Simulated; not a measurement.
**AlMgH (singlet): correlated methods under varied settings at distance Al1–Mg2 = 6.253 Å**

What do other methods and options give for AlMgH (singlet) at this geometry, and how long do they take?

The runs use an electronic-structure code, Gaussian basis; the settings change from run to run.

15 further runs of the same task are left out: 1 for a mislabelled method, 8 that didn't finish, 6 set aside as unsound or not needed.

### Step 1. What is computed

The geometry derives from a PBE0/def2-TZVP stationary point (not a proven minimum). One bond is set to the value named and the two fragments are kept rigid.

3 atoms, charge 0, spin multiplicity 1.

Atoms are counted from 1 here; the program's logs count them from 0.

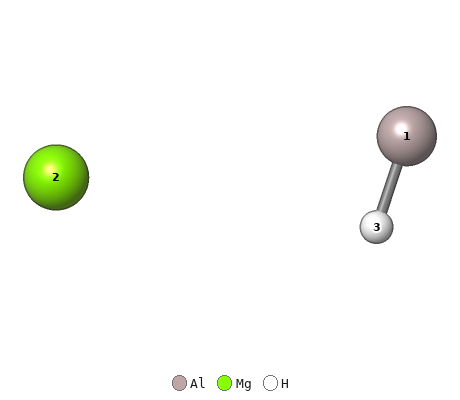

The structure; aluminium light grey, magnesium green, hydrogen white; atoms are numbered from 1 in the order of the file.

### Step 2. CISDT/6-31G

File in.yaml:

```yaml
crystal:
  periodic: [false, false, false]
  atoms:
    - {symbol: Al, position_ang: [0.000000, -0.557975, 2.313524]}
    - {symbol: Mg, position_ang: [0.000000, -0.435215, -3.938271]}
    - {symbol: H, position_ang: [0.000000, 0.993190, 1.624746]}
basis:
  gaussian: {orbitals: 6-31G, fitting: {mean_field: def2-universal-jkfit}, point_charges: [{charge: 0.50, position_ang: [4.020, -0.895, -0.329]}]}
correlation: {active_space: {ras: {orbitals: [3, 0, 15], electrons: 6, max_holes: 3, max_particles: 3}, fixed_orbitals: true}}
```

The run is started by

```
> dft run in.yaml --threads 1 --pin off --events-out ev --progress --plain --max-ram 2393MiB
```

The log of the run:

```text
Functional definition: HF
  name "HF"
  cite "Fock, Z. Phys. 61, 126 (1930) doi:10.1007/BF01340294"
  parent pbe
  exchange = exact_x
  correlation = 0
258 factors; integrals over basis functions are off by at most 1.1e-1 eV
mean field evaluation 1: about -12027.7774 eV, gradient 5.4e0 eV
mean field evaluation 2: about -12027.9947 eV, gradient 1.2e0 eV
mean field evaluation 4: about -12028.0097 eV, gradient 4.5e-2 eV
mean field -12028.00976760 eV, -442.0212060815 hartree, gradient 1.9e-6 eV, S^2 0.000000; 0 other end points of the search recorded, 0 dependent functions left out
reference -12028.00976760 eV, -442.0212060815 hartree; 13, 13 occupied and 15, 15 virtual orbitals, 258 factors
state -12030.01101104 eV, -442.0947504214 hartree
Total energy: -12030.01101104 eV, -442.0947504214 hartree
```

Wall time 0.27 s (1 thread of Intel Xeon Platinum 8488C, shared host).

From the report: 32,006 determinants.

### Step 3. BCCD on RHF/6-31G*

File in.yaml:

```yaml
crystal:
  periodic: [false, false, false]
  atoms:
    - {symbol: Al, position_ang: [0.000000, -0.557975, 2.313524]}
    - {symbol: Mg, position_ang: [0.000000, -0.435215, -3.938271]}
    - {symbol: H, position_ang: [0.000000, 0.993190, 1.624746]}
basis:
  gaussian: {orbitals: "6-31G*", point_charges: [{charge: -0.50, position_ang: [4.491, 0.660, 0.854]}]}
magnetization: {spin_polarized: false}
correlation: {method: bccd, electrons: valence}
scf: {omitted_lower_state_checks: [cluster_reference]}
output: {forces: true}
```

The command is unchanged.

The log of the run, shortened:

```text
Functional definition: HF
  name "HF"
  cite "Fock, Z. Phys. 61, 126 (1930) doi:10.1007/BF01340294"
  parent pbe
[...]
334 factors; integrals over basis functions are off by at most 6.9e-4 eV
[...]
mean field -12028.40974419 eV, -442.0359049501 hartree, gradient 9.6e-7 eV, S^2 0.000000; 3 other end points of the search recorded, 0 dependent functions left out; unrestricted orbitals would lower it
6 core orbitals not correlated, not the lowest: weight in the atoms' cores, before any rotation towards them, 1.000 or more for the frozen orbitals, at most 0.000 for the correlated occupied ones
reference -12028.40974419 eV, -442.0359049501 hartree; 7, 7 occupied and 27, 27 virtual orbitals, 334 factors
second order -1.91786274 eV of doubles, -0.00000000 eV of singles
cycle   1  -2.41896391 eV  change   -5.0e-1 eV  update   8.9e-2
[...]
cycle  11  -2.74859789 eV  change    4.1e-6 eV  update   3.7e-6
[...]
Total energy: -12031.15834208 eV, -442.1369140596 hartree
Atom 0 at     0.000000    -0.557975     2.313524 Å, force     0.073328     0.299390    -0.148243 eV/Å
Atom 1 at     0.000000    -0.435215    -3.938271 Å, force     0.003387     0.002057     0.008735 eV/Å
Atom 2 at     0.000000     0.993190     1.624746 Å, force    -0.045137    -0.277384     0.127037 eV/Å
Dipole moment:     0.159067     0.066404     0.038000 e Å
Checks for a lower state left out: cluster_reference
```

It took 0.81 s on 1 thread of Intel Xeon Platinum 8488C, shared host.

From the report: correlation -2.7486 eV; largest double amplitude 0.10.

### Step 4. BCCD(T) on UHF/STO-3G

File in.yaml:

```yaml
crystal:
  periodic: [false, false, false]
  atoms:
    - {symbol: Al, position_ang: [0.000000, -0.557975, 2.313524]}
    - {symbol: Mg, position_ang: [0.000000, -0.435215, -3.938271]}
    - {symbol: H, position_ang: [0.000000, 0.993190, 1.624746]}
basis:
  gaussian: {orbitals: STO-3G, fitting: {mean_field: def2-universal-jkfit}}
magnetization: {spin_polarized: true, initial_magnetization: 0}
correlation: {method: bccd_t, electrons: outside_noble_gas}
```

Same command.

The log of the run, shortened:

```text
Functional definition: HF
  name "HF"
  cite "Fock, Z. Phys. 61, 126 (1930) doi:10.1007/BF01340294"
  parent pbe
[...]
258 factors; integrals over basis functions are off by at most 7.0e-3 eV
[...]
mean field -11877.76389382 eV, -436.4997720603 hartree, gradient 1.2e-7 eV, S^2 0.000000; 2 other end points of the search recorded, 0 dependent functions left out
10 core orbitals not correlated: weight in the atoms' cores, before any rotation towards them, 1.000 or more for the frozen orbitals, at most 0.000 for the correlated occupied ones
reference -11877.76389382 eV, -436.4997720603 hartree; 3, 3 occupied and 6, 6 virtual orbitals, 258 factors
second order -1.29086432 eV of doubles, -0.00000000 eV of singles
cycle   1  -1.82060221 eV  change   -5.3e-1 eV  update   8.2e-2
[...]
cycle   7  -2.20187751 eV  change   -6.8e-6 eV  update   3.4e-6
perturbative correction -0.00018197 eV, -0.0000066874 hartree
Total energy: -11879.96595330 eV, -436.5806962537 hartree
```

It took 0.24 s on 1 thread of Intel Xeon Platinum 8488C, shared host.

From the report: ⟨S²⟩ of the determinant 0.000 (pure singlet: 0.00); correlation -2.2021 eV; largest double amplitude 0.13.

### Step 5. CCSDT on UHF/6-31G

File in.yaml:

```yaml
crystal:
  periodic: [false, false, false]
  atoms:
    - {symbol: Al, position_ang: [0.000000, -0.557975, 2.313524]}
    - {symbol: Mg, position_ang: [0.000000, -0.435215, -3.938271]}
    - {symbol: H, position_ang: [0.000000, 0.993190, 1.624746]}
basis:
  gaussian: {orbitals: 6-31G, point_charges: [{charge: 0.50, position_ang: [3.454, -0.312, 0.476]}]}
magnetization: {spin_polarized: true, initial_magnetization: 0}
correlation: {method: ccsdt, electrons: outside_noble_gas}
```

Launched as before.

The log of the run, shortened:

```text
Functional definition: HF
  name "HF"
  cite "Fock, Z. Phys. 61, 126 (1930) doi:10.1007/BF01340294"
  parent pbe
[...]
538 factors; integrals over basis functions are off by at most 1.3e-7 eV
[...]
mean field -12027.98178329 eV, -442.0201776770 hartree, gradient 2.2e-6 eV, S^2 0.119803; 12 other end points of the search recorded, 0 dependent functions left out
determinant -12027.98178329 eV, -442.0201776770 hartree, with singles and doubles -12030.12789094 eV, -442.0990456783 hartree
determinant -12026.33178632 eV, -441.9595414069 hartree, with singles and doubles -12028.33048203 eV, -442.0329921194 hartree
determinant -12026.05614765 eV, -441.9494118724 hartree, with singles and doubles -12028.06173356 eV, -442.0231157954 hartree
determinant -12025.25281586 eV, -441.9198899738 hartree, with singles and doubles -12026.09357608 eV, -441.9507873421 hartree
determinant -12025.12940463 eV, -441.9153546945 hartree, with singles and doubles -12025.96844191 eV, -441.9461887461 hartree
determinant -12027.97503362 eV, -442.0199296312 hartree, with singles and doubles -12030.13598340 eV, -442.0993430709 hartree
determinant -12027.98178329 eV, -442.0201776770 hartree, with singles and doubles -12030.13532002 eV, -442.0993186923 hartree
determinant -12027.97503362 eV, -442.0199296312 hartree, with singles and doubles -12030.13563968 eV, -442.0993304395 hartree
10 core orbitals not correlated: weight in the atoms' cores, before any rotation towards them, 1.000 or more for the frozen orbitals, at most 0.000 for the correlated occupied ones
reference -12027.97503362 eV, -442.0199296312 hartree; 3, 3 occupied and 15, 15 virtual orbitals, 538 factors
second order -1.29982421 eV of doubles, -0.00000000 eV of singles
cycle   1  -1.79177709 eV  change   -4.9e-1 eV  update   9.7e-2
[...]
cycle  14  -2.17192927 eV  change    2.5e-7 eV  update   5.2e-7
Total energy: -12030.14696289 eV, -442.0997465597 hartree
```

It took 2 s on 1 thread of Intel Xeon Platinum 8488C, shared host.

From the report: ⟨S²⟩ of the determinant 0.000 (pure singlet: 0.00); correlation -2.1719 eV; T1 0.015; largest double amplitude 0.12.

### Step 6. MP2 on UHF/6-31G*

File in.yaml:

```yaml
crystal:
  periodic: [false, false, false]
  atoms:
    - {symbol: Al, position_ang: [0.000000, -0.557975, 2.313524]}
    - {symbol: Mg, position_ang: [0.000000, -0.435215, -3.938271]}
    - {symbol: H, position_ang: [0.000000, 0.993190, 1.624746]}
basis:
  gaussian: {orbitals: "6-31G*"}
magnetization: {spin_polarized: true, initial_magnetization: 0}
correlation: {method: mp2, electrons: outside_noble_gas}
output: {forces: true}
```

The command is unchanged.

The log of the run, shortened:

```text
Functional definition: HF
  name "HF"
  cite "Fock, Z. Phys. 61, 126 (1930) doi:10.1007/BF01340294"
  parent pbe
[...]
334 factors; integrals over basis functions are off by at most 6.9e-4 eV
[...]
mean field -12028.33923731 eV, -442.0333138698 hartree, gradient 3.1e-10 eV, S^2 0.075123; 8 other end points of the search recorded, 0 dependent functions left out
10 core orbitals not correlated: weight in the atoms' cores, before any rotation towards them, 1.000 or more for the frozen orbitals, at most 0.000 for the correlated occupied ones
reference -12028.33923731 eV, -442.0333138698 hartree; 3, 3 occupied and 27, 27 virtual orbitals, 334 factors
second order -1.70123633 eV of doubles, -0.00000000 eV of singles
[...]
Total energy: -12030.04047363 eV, -442.0958331517 hartree
Atom 0 at     0.000000    -0.557975     2.313524 Å, force    -0.000000     0.151299    -0.071285 eV/Å
Atom 1 at     0.000000    -0.435215    -3.938271 Å, force     0.000000     0.000319     0.005697 eV/Å
Atom 2 at     0.000000     0.993190     1.624746 Å, force     0.000000    -0.151618     0.065588 eV/Å
Dipole moment:    -0.000000     0.153456    -0.080785 e Å
```

It took 1.4 s on 1 thread of Intel Xeon Platinum 8488C, shared host.

From the report: ⟨S²⟩ of the determinant 0.075 (pure singlet: 0.00).

### Step 7. CASCI(4,6)/6-31G

File in.yaml:

```yaml
crystal:
  periodic: [false, false, false]
  atoms:
    - {symbol: Al, position_ang: [0.000000, -0.557975, 2.313524]}
    - {symbol: Mg, position_ang: [0.000000, -0.435215, -3.938271]}
    - {symbol: H, position_ang: [0.000000, 0.993190, 1.624746]}
basis:
  gaussian: {orbitals: 6-31G}
correlation: {active_space: {window: {electrons: 4, orbitals: 6}, fixed_orbitals: true}}
scf: {lower_state_search: full}
output: {forces: true}
```

Same command.

The log of the run, shortened:

```text
Functional definition: HF
  name "HF"
  cite "Fock, Z. Phys. 61, 126 (1930) doi:10.1007/BF01340294"
  parent pbe
[...]
302 factors; integrals over basis functions are off by at most 1.6e-4 eV
[...]
mean field -12028.02882280 eV, -442.0219063472 hartree, gradient 2.9e-6 eV, S^2 0.000000; 0 other end points of the search recorded, 0 dependent functions left out
reference -12028.02882280 eV, -442.0219063472 hartree; 13, 13 occupied and 15, 15 virtual orbitals, 302 factors
state -12028.38858839 eV, -442.0351274886 hartree
[...]
Total energy: -12028.38858839 eV, -442.0351274886 hartree
Atom 0 at     0.000000    -0.557975     2.313524 Å, force     0.000000     0.199253    -0.075536 eV/Å
Atom 1 at     0.000000    -0.435215    -3.938271 Å, force    -0.000000     0.002987    -0.002421 eV/Å
Atom 2 at     0.000000     0.993190     1.624746 Å, force    -0.000000    -0.202240     0.077957 eV/Å
Dipole moment:     0.000000     0.036849    -0.257722 e Å
```

Wall time 0.24 s (1 thread of Intel Xeon Platinum 8488C, shared host).

From the report: 113 determinants; active occupations 1.97, 1.94, 0.03, 0.03, 0.02, 0.01.

### Step 8. CCSD(T) on RHF/6-31G

in.yaml: that of step 7 with these lines changed.

```diff
@@ -8,4 +8,4 @@
   gaussian: {orbitals: 6-31G}
-correlation: {active_space: {window: {electrons: 4, orbitals: 6}, fixed_orbitals: true}}
-scf: {lower_state_search: full}
-output: {forces: true}
+magnetization: {spin_polarized: false}
+correlation: {method: ccsd_t, electrons: outside_noble_gas}
+scf: {lower_state_search: off}
```

Launched as before.

The log of the run, shortened:

```text
Functional definition: HF
  name "HF"
  cite "Fock, Z. Phys. 61, 126 (1930) doi:10.1007/BF01340294"
  parent pbe
[...]
302 factors; integrals over basis functions are off by at most 1.6e-4 eV
[...]
mean field -12028.02882280 eV, -442.0219063472 hartree, gradient 2.9e-6 eV, S^2 0.000000; 0 other end points of the search recorded, 0 dependent functions left out
10 core orbitals not correlated: weight in the atoms' cores, before any rotation towards them, 1.000 or more for the frozen orbitals, at most 0.000 for the correlated occupied ones
reference -12028.02882280 eV, -442.0219063472 hartree; 3, 3 occupied and 15, 15 virtual orbitals, 302 factors
second order -1.29673715 eV of doubles, -0.00000000 eV of singles
cycle   1  -1.78737775 eV  change   -4.9e-1 eV  update   9.7e-2
[...]
cycle  10  -2.15322560 eV  change   -7.5e-7 eV  update   1.6e-6
perturbative correction -0.00801061 eV, -0.0002943843 hartree
Total energy: -12030.19005900 eV, -442.1013303127 hartree
Checks for a lower state left out: stability, starts, cluster_reference, orbital_swaps, neighbouring_geometries, increment
```

It took 0.21 s on 1 thread of Intel Xeon Platinum 8488C, shared host.

From the report: correlation -2.1612 eV; T1 0.014; largest double amplitude 0.12.

### Step 9. BCCD/def2-SVP

in.yaml: that of step 8 with these lines changed.

```diff
@@ -7,5 +7,6 @@
 basis:
-  gaussian: {orbitals: 6-31G}
+  gaussian: {orbitals: def2-SVP, point_charges: [{charge: 0.50, position_ang: [4.695, 0.980, 0.585]}]}
 magnetization: {spin_polarized: false}
-correlation: {method: ccsd_t, electrons: outside_noble_gas}
+hamiltonian: {xc: {name: PBE0}}
+correlation: {method: bccd, electrons: outside_noble_gas}
 scf: {lower_state_search: off}
```

Same command.

The log of the run, shortened:

```text
Functional definition: PBE0
  name "PBE0"
  cite "Adamo & Barone, J. Chem. Phys. 110, 6158 (1999) doi:10.1063/1.478522"
  cite "Perdew, Burke & Ernzerhof, Phys. Rev. Lett. 77, 3865 (1996) doi:10.1103/PhysRevLett.77.3865"
  parent pbe
[...]
355 factors; integrals over basis functions are off by at most 1.1e-3 eV
[...]
mean field -12045.49902230 eV, -442.6639243370 hartree, gradient 2.0e-6 eV, S^2 0.000000; 0 other end points of the search recorded, 0 dependent functions left out
10 core orbitals not correlated: weight in the atoms' cores, before any rotation towards them, 1.000 or more for the frozen orbitals, at most 0.000 for the correlated occupied ones
reference -12024.76576046 eV, -441.9019910180 hartree; 3, 3 occupied and 28, 28 virtual orbitals, 355 factors
second order -1.96716795 eV of doubles, -0.05648328 eV of singles
cycle   1  -2.54229189 eV  change   -5.2e-1 eV  update   8.8e-2
[...]
cycle  11  -2.87395590 eV  change    2.0e-6 eV  update   3.4e-6
Total energy: -12027.63971636 eV, -442.0076069491 hartree
Checks for a lower state left out: stability, starts, cluster_reference, orbital_swaps, neighbouring_geometries, increment
```

Wall time 0.42 s (1 thread of Intel Xeon Platinum 8488C, shared host).

From the report: correlation -2.8740 eV; largest double amplitude 0.13.

### Step 10. CCSD on RHF/cc-pVDZ

File in.yaml:

```yaml
crystal:
  periodic: [false, false, false]
  atoms:
    - {symbol: Al, position_ang: [0.000000, -0.557975, 2.313524]}
    - {symbol: Mg, position_ang: [0.000000, -0.435215, -3.938271]}
    - {symbol: H, position_ang: [0.000000, 0.993190, 1.624746]}
basis:
  gaussian: {orbitals: cc-pVDZ}
magnetization: {spin_polarized: false}
correlation: {method: ccsd, electrons: outside_noble_gas}
```

Same command.

The log of the run, shortened:

```text
Functional definition: HF
  name "HF"
  cite "Fock, Z. Phys. 61, 126 (1930) doi:10.1007/BF01340294"
  parent pbe
[...]
388 factors; integrals over basis functions are off by at most 1.1e-3 eV
[...]
mean field -12029.12050924 eV, -442.0620250840 hartree, gradient 8.4e-7 eV, S^2 0.000000; 0 other end points of the search recorded, 0 dependent functions left out; unrestricted orbitals would lower it
10 core orbitals not correlated: weight in the atoms' cores, before any rotation towards them, 1.000 or more for the frozen orbitals, at most 0.000 for the correlated occupied ones
reference -12029.12050924 eV, -442.0620250840 hartree; 3, 3 occupied and 28, 28 virtual orbitals, 388 factors
second order -1.99395704 eV of doubles, -0.00000000 eV of singles
cycle   1  -2.55323162 eV  change   -5.6e-1 eV  update   9.2e-2
[...]
cycle  10  -2.90293820 eV  change    2.0e-6 eV  update   3.3e-6
Total energy: -12032.02344745 eV, -442.1687060952 hartree
```

Wall time 0.33 s (1 thread of Intel Xeon Platinum 8488C, shared host).

From the report: correlation -2.9029 eV; T1 0.013; largest double amplitude 0.11.

### Step 11. The runs in one table

Where basis and cores are those of an earlier FCI/6-31G run (-12030.1950 eV), and the state is the same kind, the miss against it is given.

```csv
level,correlated,functions,energy (eV),from FCI (meV),time
CISDT/6-31G (beside a point charge),outside noble gas,28,-12030.0110,,0.27 s
BCCD on RHF/6-31G* (beside a point charge),valence,40,-12031.1583,,0.81 s
BCCD(T) on UHF/STO-3G,outside noble gas,19,-11879.9660,,0.24 s
CCSDT on UHF/6-31G (beside a point charge),outside noble gas,28,-12030.1470,,2 s
MP2 on UHF/6-31G*,outside noble gas,40,-12030.0405,,1.4 s
"CASCI(4,6)/6-31G",,28,-12028.3886,1806.4,0.24 s
CCSD(T) on RHF/6-31G,outside noble gas,28,-12030.1901,4.9,0.21 s
"BCCD/def2-SVP (beside a point charge, on PBE0 orbitals)",outside noble gas,41,-12027.6397,,0.42 s
CCSD on RHF/cc-pVDZ,outside noble gas,41,-12032.0234,,0.33 s
```

### Step 12. Summary of results

| quantity | value |
| --- | --- |
| runs | 9 |
| quickest | CCSD(T) on RHF/6-31G, 0.21 s |
| slowest | CCSDT on UHF/6-31G (beside a point charge), 2 s |

**Reading.** Total energies in different bases, with other cores or another treatment of relativity can't be set against each other. CCSDT on UHF/6-31G (beside a point charge) took 9 times as long as CCSD(T) on RHF/6-31G; the jobs differ in more than the method. Hartree-Fock, CASSCF and CASCI lack dynamic correlation by design.
